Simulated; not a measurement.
System: CaHClO, space group P6_3mc (No. 186).

Input of the run:
```
crystal:
  lattice:
    - [3.8641468723, 0.0, 0.0]
    - [-1.9320734361, 3.3464493554, 0.0]
    - [0.0, 0.0, 9.8178613604]
  atoms:
    - { symbol: Ca, position: [0.3333333333, 0.6666666667, 0.0007592802] }
    - { symbol: Ca, position: [0.6666666667, 0.3333333333, 0.5007592802] }
    - { symbol: H, position: [0.0, 0.0, 0.1660534583] }
    - { symbol: H, position: [0.0, 0.0, 0.6660534583] }
    - { symbol: Cl, position: [0.3333333333, 0.6666666667, 0.3173582326] }
    - { symbol: Cl, position: [0.6666666667, 0.3333333333, 0.8173582326] }
    - { symbol: O, position: [0.0, 0.0, 0.0676280289] }
    - { symbol: O, position: [0.0, 0.0, 0.5676280289] }
kpoints:
  mp_grid: { grid: [6, 6, 2] }
hamiltonian:
  xc: r2scan
scf:
  occupations: { method: fixed }
dielectric: {}
```

Launched with:
```bash
dft run input.yaml --threads 4 --pin off --max-ram 5529MiB --backend cpu --events-out ev --progress --plain --runs-dir out
```

Calculation: Born effective charges by linear response at the zone centre, in units of the proton charge, Cartesian axes of the given cell; DFT, r2SCAN, plane waves, PAW. Level: r2SCAN, no spin polarisation.

- periodic directions: 3
- potentials: PAW
- wave cutoff: 500 eV
- k mesh: 6×6×2

Describe the result: the mean Born effective charge of each atom. The cases: Ca 1; Ca 2; H 1; H 2; Cl 1; Cl 2; O 1; O 2.

Ca 1 and Ca 2 share the largest size, 2.33 e, and the charges add up to 0.00 e. O 1 and O 2 are equally anisotropic; for O 1: its diagonal components run from −1.68 to −1.34 e.

```tsv
atom	mean Born effective charge (e)	Born charge xx (e)	Born charge zz (e)
Ca 1	2.33	2.369	2.237
Ca 2	2.33	2.369	2.237
H 1	0.39	0.413	0.354
H 2	0.39	0.413	0.354
Cl 1	-1.15	-1.099	-1.248
Cl 2	-1.15	-1.099	-1.248
O 1	-1.57	-1.683	-1.343
O 2	-1.57	-1.683	-1.343
```

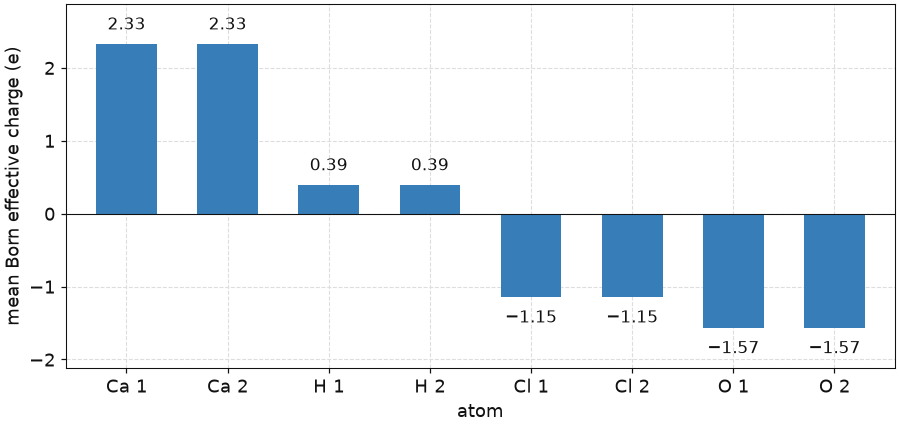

The run behind this (8 atoms in its input) needed 77 s (wall time) on 4 threads of Intel Xeon Platinum 8375C (Ice Lake), with a peak memory of 1.6 GiB. The host was shared, and the program was a development build.
